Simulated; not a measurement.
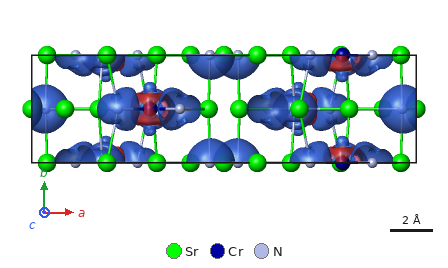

Sr9Cr2N8. Density of the crystal less the sum of free-atom densities: blue surfaces at +0.05 and red ones at −0.05 e/Å³, in the conventional cell seen along the c axis (the regions close to the nuclei are left out). Cores are masked to 1.0 Å (Sr), 0.9 Å (Cr) and 0.6 Å (N).

Space group C2/m; computed without spin polarisation. The cell comes from a database of computed structures, not from a measurement.

Method: DFT PBE, scalar-relativistic, plane waves, PAW.

Core electrons are frozen (PAW), so the fields are smoothed inside the atomic spheres.

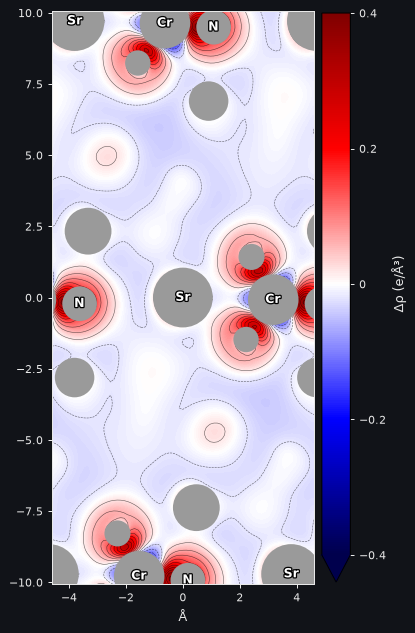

Also shown: a map on the (110) plane of the conventional cell, with grey discs over the atomic cores.

Read the map: where is density gained and where lost?

Answer. Cr–N (1.72 Å): Δρ is +0.25 e/Å³ at the midpoint (inside or at the edge of a masked core, so read it with care).
N–Sr (2.53 Å): Δρ is +0.04 e/Å³ at the midpoint (close to a masked core, so read it with care) (this contact isn't in the plane drawn).
Cr–Sr (3.17 Å): Δρ is −0.006 e/Å³ at the midpoint.
Sr–Sr (3.56 Å): Δρ is −0.02 e/Å³ at the midpoint (this contact isn't in the plane drawn).
Over the whole cell, outside the masked cores, the largest gain lies at the edge of the masked core of N, and the largest loss lies at the edge of the masked core of Cr.
The rearranged charge, half the integral of |Δρ|, is about 0.30 e an atom.

Cost of the run: 2.4 min on 4 threads of Arm Neoverse N1, with other jobs on the host, peak memory 2 GiB.
